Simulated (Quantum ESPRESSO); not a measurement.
# Monolayer T-CdI2, strain +3 %: surface electronic structure, part 2 of 3

How far below the vacuum do the levels of monolayer T-CdI2, strain +3 % lie, and where along the normal do they sit? Spin–orbit coupling is left out of the bands unless a step names it.

Quantum ESPRESSO 7.5; DFT, PBEsol, plane waves, ultrasoft GBRV pseudopotentials, scalar-relativistic.

So far, gap on the k-mesh (eV): step 2 (relaxing the atoms) 2.58.

## (3) Self-consistent run

The self-consistent run comes first.

scf.in reads:

```
&control
  calculation = 'scf'
  prefix = 'pes'
  outdir = './tmp'
  pseudo_dir = './pp'
  tprnfor = .true.
/
&system
  ibrav = 0
  nat = 3
  ntyp = 2
  ecutwfc = 40.0
  ecutrho = 200.0
  occupations = 'smearing'
  nbnd = 21
  smearing = 'fd'
  degauss = 0.00147
/
&electrons
  conv_thr = 1.8e-08
  mixing_beta = 0.3
  electron_maxstep = 120
  mixing_mode = 'local-TF'
/
ATOMIC_SPECIES
I 126.9045 i_pbesol_v1.uspp.F.UPF
Cd 112.4140 cd_pbesol_v1.uspp.F.UPF
CELL_PARAMETERS angstrom
 4.371320190 0.000000000 0.000000000
 -2.185660090 3.785672570 0.000000000
 0.000000000 0.000000000 18.418527020
ATOMIC_POSITIONS crystal
I 0.333333330 0.666666670 0.588472100
Cd 0.000000000 0.000000000 0.500000000
I 0.666666670 0.333333330 0.411527900
K_POINTS automatic
6 6 1 0 0 0
```

Run with:

```console
OMP_NUM_THREADS=1 mpirun -n 4 pw.x -nk 4 -in scf.in > scf.out
```

Log:

```text
[banner, memory and clock lines left out]
Program PWSCF v.7.5 starts

          URL

     Message from routine setup:
     using ibrav=0 with symmetry is DISCOURAGED, use correct ibrav instead

     G-vector sticks info

     bravais-lattice index     =            0
     lattice parameter (alat)  =       8.2606  a.u.
     unit-cell volume          =    2056.8715 (a.u.)^3
     number of atoms/cell      =            3
     number of atomic types    =            2
     number of electrons       =        26.00
     number of Kohn-Sham states=           21
     kinetic-energy cutoff     =      40.0000  Ry
     charge density cutoff     =     200.0000  Ry
     scf convergence threshold =      1.8E-08
     mixing beta               =       0.3000
     number of iterations used =            8  local-TF  mixing
     Exchange-correlation= SLA  PW   PSX  PSC
                           (   1   4  10   8   0   0   0)

     celldm(1)=   8.260598  celldm(2)=   0.000000  celldm(3)=   0.000000
     celldm(4)=   0.000000  celldm(5)=   0.000000  celldm(6)=   0.000000

     crystal axes: (cart. coord. in units of alat)
               a(1) = (   1.000000   0.000000   0.000000 )
               a(2) = (  -0.500000   0.866025   0.000000 )
               a(3) = (   0.000000   0.000000   4.213493 )

     reciprocal axes: (cart. coord. in units 2 pi/alat)
               b(1) = (  1.000000  0.577351 -0.000000 )
               b(2) = (  0.000000  1.154701  0.000000 )
               b(3) = (  0.000000 -0.000000  0.237333 )

     PseudoPot. # 1 for I  read from file:
     ./pp/i_pbesol_v1.uspp.F.UPF
     Pseudo is Ultrasoft + core correction, Zval =  7.0
     Generated by new atomic code, or converted to UPF format
     Using radial grid of  893 points,  6 beta functions with:
                l(1) =   0
                l(2) =   0
                l(3) =   1
                l(4) =   1
                l(5) =   2
                l(6) =   2
     Q(r) pseudized with  8 coefficients,  rinner =    1.500   1.500   1.500
                                                       1.500   1.500

     PseudoPot. # 2 for Cd read from file:
     ./pp/cd_pbesol_v1.uspp.F.UPF
     Pseudo is Ultrasoft + core correction, Zval = 12.0
     Generated by new atomic code, or converted to UPF format
     Using radial grid of  889 points,  6 beta functions with:
                l(1) =   0
                l(2) =   0
                l(3) =   1
                l(4) =   1
                l(5) =   2
                l(6) =   2
     Q(r) pseudized with  6 coefficients,  rinner =    1.000   1.000   1.000
                                                       1.000   1.000

     atomic species   valence    mass     pseudopotential
     I                 7.00   126.90450     I ( 1.00)
     Cd               12.00   112.41400     Cd( 1.00)

     12 Sym. Ops., with inversion, found

   Cartesian axes

     site n.     atom                  positions (alat units)
         1        I      tau(   1) = (  -0.0000000   0.5773500   2.4795231  )
         2        Cd     tau(   2) = (   0.0000000   0.0000000   2.1067465  )
         3        I      tau(   3) = (   0.5000000   0.2886750   1.7339699  )

     number of k points=     7  Fermi-Dirac smearing, width (Ry)=  0.0015
                       cart. coord. in units 2pi/alat
        k(    1) = (   0.0000000   0.0000000   0.0000000), wk =   0.0555556
        k(    2) = (   0.0000000   0.1924502   0.0000000), wk =   0.3333333
        k(    3) = (   0.0000000   0.3849004   0.0000000), wk =   0.3333333
        k(    4) = (   0.0000000  -0.5773505   0.0000000), wk =   0.1666667
        k(    5) = (   0.1666667   0.2886753   0.0000000), wk =   0.3333333
        k(    6) = (   0.1666667   0.4811254   0.0000000), wk =   0.6666667
        k(    7) = (   0.3333333   0.5773505   0.0000000), wk =   0.1111111

     Dense  grid:    98311 G-vectors     FFT dimensions: (  40,  40, 160)

     Smooth grid:    70329 G-vectors     FFT dimensions: (  36,  36, 144)

     Check: negative core charge=   -0.000002

     Initial potential from superposition of free atoms

     starting charge      25.4998, renormalised to      26.0000

     negative rho (up, down):  2.147E-02 0.000E+00
     Starting wfcs are   17 randomized atomic wfcs +    4 random wfcs

     per-process dynamical memory:    69.8 Mb

     Self-consistent Calculation

     iteration #  1     ecut=    40.00 Ry     beta= 0.30
     Davidson diagonalization with overlap
     ethr =  1.00E-02,  avg # of iterations =  9.4

     Threshold (ethr) on eigenvalues was too large:
     Diagonalizing with lowered threshold

     Davidson diagonalization with overlap
     ethr =  1.00E-04,  avg # of iterations =  7.3

     negative rho (up, down):  2.092E-02 0.000E+00

     total energy              =    -244.86404527 Ry
     estimated scf accuracy    <       0.02848770 Ry

     iteration #  2     ecut=    40.00 Ry     beta= 0.30
     Davidson diagonalization with overlap
     ethr =  1.10E-04,  avg # of iterations =  1.0

     negative rho (up, down):  2.016E-02 0.000E+00

     total energy              =    -244.85615210 Ry
     estimated scf accuracy    <       0.01800891 Ry

     iteration #  3     ecut=    40.00 Ry     beta= 0.30
     Davidson diagonalization with overlap
     ethr =  6.93E-05,  avg # of iterations =  2.0

     negative rho (up, down):  2.067E-02 0.000E+00

     total energy              =    -244.85909161 Ry
     estimated scf accuracy    <       0.00047995 Ry

     iteration #  4     ecut=    40.00 Ry     beta= 0.30
     Davidson diagonalization with overlap
     ethr =  1.85E-06,  avg # of iterations =  7.1

     negative rho (up, down):  2.130E-02 0.000E+00

     total energy              =    -244.85909544 Ry
     estimated scf accuracy    <       0.00017002 Ry

     iteration #  5     ecut=    40.00 Ry     beta= 0.30
     Davidson diagonalization with overlap
     ethr =  6.54E-07,  avg # of iterations =  2.0

     negative rho (up, down):  2.123E-02 0.000E+00

     total energy              =    -244.85911520 Ry
     estimated scf accuracy    <       0.00002907 Ry

     iteration #  6     ecut=    40.00 Ry     beta= 0.30
     Davidson diagonalization with overlap
     ethr =  1.12E-07,  avg # of iterations =  2.6

     negative rho (up, down):  2.098E-02 0.000E+00

     total energy              =    -244.85911777 Ry
     estimated scf accuracy    <       0.00001627 Ry

     iteration #  7     ecut=    40.00 Ry     beta= 0.30
     Davidson diagonalization with overlap
     ethr =  6.26E-08,  avg # of iterations =  2.3

     negative rho (up, down):  2.101E-02 0.000E+00

     total energy              =    -244.85912059 Ry
     estimated scf accuracy    <       0.00000576 Ry

     iteration #  8     ecut=    40.00 Ry     beta= 0.30
     Davidson diagonalization with overlap
     ethr =  2.21E-08,  avg # of iterations =  3.1

     negative rho (up, down):  2.135E-02 0.000E+00

     total energy              =    -244.85911880 Ry
     estimated scf accuracy    <       0.00000492 Ry

     iteration #  9     ecut=    40.00 Ry     beta= 0.30
     Davidson diagonalization with overlap
     ethr =  1.89E-08,  avg # of iterations =  2.0

     negative rho (up, down):  2.125E-02 0.000E+00

     total energy              =    -244.85911944 Ry
     estimated scf accuracy    <       0.00000045 Ry

     iteration # 10     ecut=    40.00 Ry     beta= 0.30
     Davidson diagonalization with overlap
     ethr =  1.74E-09,  avg # of iterations =  3.9

     negative rho (up, down):  2.126E-02 0.000E+00

     total energy              =    -244.85911949 Ry
     estimated scf accuracy    <       0.00000023 Ry

     iteration # 11     ecut=    40.00 Ry     beta= 0.30
     Davidson diagonalization with overlap
     ethr =  8.80E-10,  avg # of iterations =  2.0

     negative rho (up, down):  2.126E-02 0.000E+00

     total energy              =    -244.85911952 Ry
     estimated scf accuracy    <       0.00000002 Ry

     iteration # 12     ecut=    40.00 Ry     beta= 0.30
     Davidson diagonalization with overlap
     ethr =  8.74E-11,  avg # of iterations =  4.0

     negative rho (up, down):  2.125E-02 0.000E+00

     End of self-consistent calculation

          k = 0.0000 0.0000 0.0000 (  8801 PWs)   bands (ev):

   -14.7027 -14.1311 -10.2475 -10.2475 -10.1105 -10.0422 -10.0422  -5.8771
    -3.4017  -3.2336  -3.2336  -2.9509  -2.9509  -0.1510   1.4286   2.9484
     3.1656   3.1656   3.1895   4.0177   5.1433

          k = 0.0000 0.1925 0.0000 (  8797 PWs)   bands (ev):

   -14.5898 -14.1184 -10.2300 -10.1815 -10.0892 -10.0480 -10.0380  -5.9283
    -4.1306  -3.5916  -3.4972  -3.3051  -2.9034   0.3446   2.0813   2.8241
     3.3280   3.4661   3.5978   4.4989   4.7976

          k = 0.0000 0.3849 0.0000 (  8770 PWs)   bands (ev):

   -14.3352 -14.1019 -10.2097 -10.1143 -10.0391 -10.0120  -9.9815  -6.2926
    -5.1589  -4.0918  -4.0876  -3.1743  -2.9633   0.0069   2.3158   3.5050
     3.9874   4.0995   4.3470   4.6286   5.1023

          k = 0.0000-0.5774 0.0000 (  8798 PWs)   bands (ev):

   -14.1499 -14.1392 -10.2071 -10.1247 -10.0233  -9.9900  -9.8828  -6.5953
    -5.5687  -4.2970  -4.1389  -3.1437  -3.0076  -0.3278   2.2686   3.6493
     3.8261   4.1437   5.3587   5.3614   5.6229

          k = 0.1667 0.2887 0.0000 (  8792 PWs)   bands (ev):

   -14.4055 -14.1025 -10.2018 -10.1015 -10.0651 -10.0295 -10.0204  -6.1352
    -4.7316  -4.4947  -3.6142  -3.3357  -3.0768   0.4380   2.8760   3.0179
     3.5580   3.9729   4.2305   4.6403   4.8732

          k = 0.1667 0.4811 0.0000 (  8768 PWs)   bands (ev):

   -14.1891 -14.1016 -10.1650 -10.0973 -10.0310 -10.0028  -9.9370  -6.4913
    -5.3336  -4.7086  -4.1845  -3.3446  -3.0703   0.1898   3.0436   3.5430
     4.0086   4.2381   4.8136   5.3987   5.5896

          k = 0.3333 0.5774 0.0000 (  8784 PWs)   bands (ev):

   -14.1075 -14.1075 -10.0771 -10.0771 -10.0171 -10.0010 -10.0010  -6.5320
    -5.1063  -5.1063  -4.6749  -3.2500  -3.2500   0.4148   3.5928   3.5928
     4.7075   4.8030   5.3622   5.3622   5.4083

     the Fermi energy is    -1.9492 ev

!    total energy              =    -244.85911955 Ry
     estimated scf accuracy    <          4.3E-09 Ry
     smearing contrib. (-TS)   =       0.00000000 Ry
     internal energy E=F+TS    =    -244.85911955 Ry

     The total energy is F=E-TS. E is the sum of the following terms:
     one-electron contribution =    -506.58756770 Ry
     hartree contribution      =     263.42886379 Ry
     xc contribution           =    -134.77759355 Ry
     ewald contribution        =     133.07717792 Ry

     convergence has been achieved in  12 iterations

     negative rho (up, down):  2.125E-02 0.000E+00

     Forces acting on atoms (cartesian axes, Ry/au):

     atom    1 type  1   force =     0.00000000   -0.00000000    0.00178541
     atom    2 type  2   force =     0.00000000   -0.00000000    0.00000000
     atom    3 type  1   force =     0.00000000    0.00000000   -0.00178541

     Total force =     0.002525     Total SCF correction =     0.000068

     XML data file, charge density, pseudopotentials, collected wavefunctions

                                        0.00s GPU  (     123 calls)
```

Elapsed: 25 s, on 4 MPI ranks of Intel Xeon at 2.70GHz, shared host.

This step gave:

```
free energy : -3331.4780 eV
```

## (4) Planar potential and vacuum level

pp.x writes the bare plus Hartree potential and average.x takes its planar mean, whose flat part in the vacuum is the vacuum level.

pp.in reads:

```
&inputpp
  prefix = 'pes'
  outdir = './tmp'
  filplot = 'v.dat'
  plot_num = 11
/
```

average.in reads:

```
1
v.dat
1.0
400
3
3.779
```

Run with:

```console
OMP_NUM_THREADS=1 pp.x -in pp.in > pp.out
OMP_NUM_THREADS=1 average.x < average.in > average.out
```

Log:

```text
[banner, memory and clock lines left out]
Program POST-PROC v.7.5 starts

          URL

     ./tmp/pes.save/

     IMPORTANT: XC functional enforced from input :
     Exchange-correlation= PBESOL
                           (   1   4  10   8   0   0   0)
     Any further DFT definition will be discarded
     Please, verify this is what you really want

     G-vector sticks info

     Check: negative core charge=   -0.000002

     negative rho (up, down):  2.125E-02 0.000E+00

     Calling punch_plot, plot_num =  11
     Writing data to file  v.dat
     Message from routine chdens:
     namelist plot not found or invalid, exiting
```

Run time: 4.2 s. Hardware: 1 MPI rank.

This step gave:

- ionisation potential, upper face: 6.523 eV
- upper vacuum level less the lowest empty level (Kohn–Sham affinity): 3.948 eV
- ionisation potential, lower face: 6.523 eV

From the valence-band maximum. Planar mean, electrostatic potential against z:

| z (Å) | planar mean, electrostatic potential (eV) |
| --- | --- |
| 0 | 6.52 |
| 1 | 6.52 |
| 2 | 6.52 |
| 3 | 6.52 |
| 4 | 6.52 |
| 5 | 6.50 |
| 6 | 6.07 |
| 7 | -2.09 |
| 8 | -6.07 |
| 9 | -2.97 |
| 10 | -1.72 |
| 11 | -8.32 |
| 12 | 4.95 |
| 13 | 6.44 |
| 14 | 6.52 |
| 15 | 6.52 |
| 16 | 6.52 |
| 17 | 6.52 |
| 18 | 6.52 |

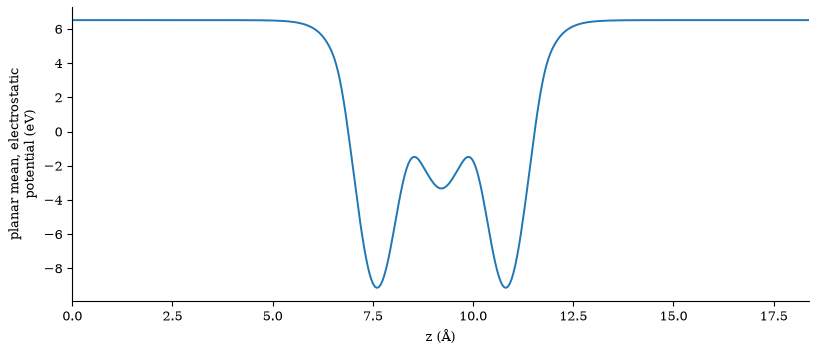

Planar mean, electrostatic potential, plotted against z.

(Part 2 of 3 ends here.)

[Logs are printed without paths, hosts, clocks, repeated set-up lines and the standing remarks that a program may print on its own settings, such as how far it seeks lower states.]

[Hosts, paths, dates, database ids (printed as entryN), source tags and the programs' standing remarks are cut or masked in the printed files.]

[Maps of the electrostatic potential energy from the unnamed code leave out the sawtooth potential of an applied field or a dipole correction, so their vacuum need not be flat; work functions include it.]
